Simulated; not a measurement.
Input of the run:

```
crystal:
  lattice:
    - [3.8510785513, 0.0, 0.0]
    - [-0.0019916947, 3.8510780362, 0.0]
    - [0.0, 0.0, 25.1680954723]
  atoms:
    - { symbol: Tl, position: [0.0409070218, 0.5409070218, 0.3305684149] }
    - { symbol: Tl, position: [0.5411287258, 0.0411287258, 0.437968022] }
    - { symbol: F, position: [0.0410925813, 0.5410925813, 0.4304997952] }
    - { symbol: F, position: [0.5410929465, 0.0410929465, 0.5695004978] }
    - { symbol: Tl, position: [0.0411289083, 0.5411289083, 0.5620315689] }
    - { symbol: Tl, position: [0.540906835, 0.040906835, 0.6694317012] }
basis:
  ecutwfc: 420
kpoints:
  mp_grid: { grid: [7, 7, 1] }
  band_path:
    path: [[0.5, 0, 0], [0, 0, 0], [0.5, 0.5, 0], [0.5, 0, 0]]
    npoints: 12
hamiltonian:
  xc: pbe
scf:
  occupations: { method: gaussian, width: 0.05 }
  n_extra_bands: 18
output:
  forces: true
  eigenvalues: true
  populations: true
  fatbands: true
  write_density: true
  write_potential: true
  elf: true
  volumetric_format: npy
efield:
  axis: 3
  dipole_correction: true
  ramp_width: 0.04
```

Run as:
```bash
dft run input.yaml --threads 2 --pin off --max-ram 5632MiB --backend cpu --events-out ev --progress --plain --runs-dir out
```

Predict the main features of the band structure. The path is X–Γ–M–X.

A metal: 2 bands cross the Fermi level along this path. Bands cross the Fermi level on X–Γ and M–X, and not on Γ–M. At X the nearest levels lie 1.28 eV below and 0.47 eV above the Fermi level.

Spin-orbit coupling is left out, which matters for Tl.

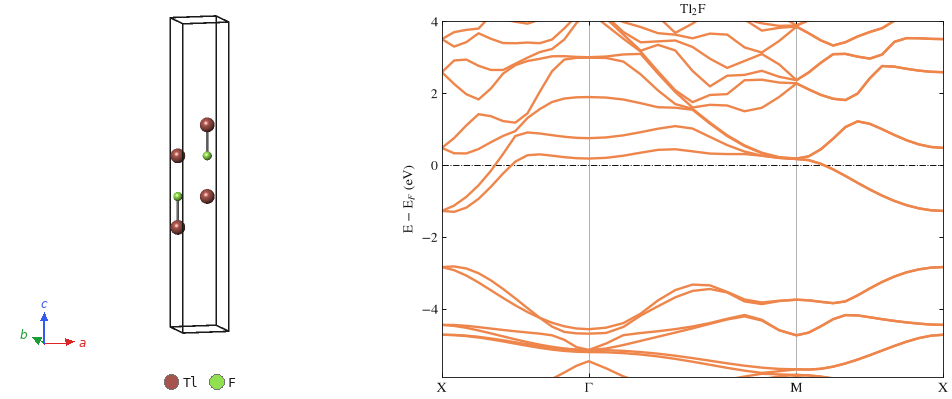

Band structure, beside the structure. Energies are counted from the Fermi level.

Timing: the PBE single point behind this (6 atoms in its input) needed 58 s on 2 threads of Arm Neoverse V1, with a peak memory of 0.83 GiB. The host was shared, so the time is rough. The program was a development build.
